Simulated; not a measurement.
# Formation energy of Se_F in InF₃

Se on an F site (Se_F) in InF₃ (R3̄c), in a supercell of 64 atoms. The total energies were computed with r²SCAN, at geometries from PBEsol. Formation energies are given with chemical potentials of the pure elements. For F that is the F-rich limit. Other conditions shift all charge states alike, by an amount that depends on the compounds of Se too. The solid line is the lowest formation energy, dotted lines continue each charge state, and the slope is the charge.

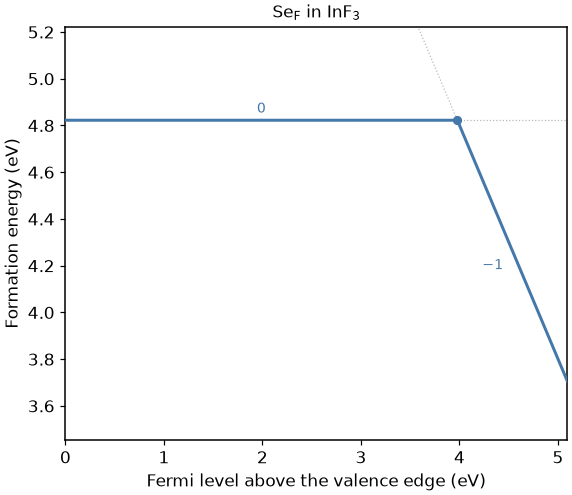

As the Fermi level rises through the gap, the lowest state goes 0 → −1. The transition level is ε(0/−1) = 3.98 eV above the valence edge.

Charge states from 0 to −1 were run. The gap is 5.10 eV in r²SCAN, as a rule still less than the measured one. Se is taken from the pure element. If one of its compounds is more stable under these conditions, the defect costs more, by the same amount in every charge state.

Wall times in the study that this comes from, which may hold more runs than are used here, all on 4 threads of Arm Neoverse V1, shared host:

| run | level | formula | atoms | charge | k-mesh | cutoff | wall time |
| --- | --- | --- | --- | --- | --- | --- | --- |
| SCF | r2SCAN | In16SeF47 | 64 | -1 | 1×1×1 | 500 eV | 45 s |
| SCF | r2SCAN, spin-polarised | In16SeF47 | 64 | 0 | 1×1×1 | 500 eV | 2.1 min |
| SCF and bands | r2SCAN | InF3 | 8 | 0 | 2×2×2 | 500 eV | 7.8 s |
| place-levels (post-processing) | r2SCAN | In16SeF47 | 64 | 0 | – | – | 0.15 s |

Each time is that of one step. Some steps read the files of earlier runs, which need not all be listed here.
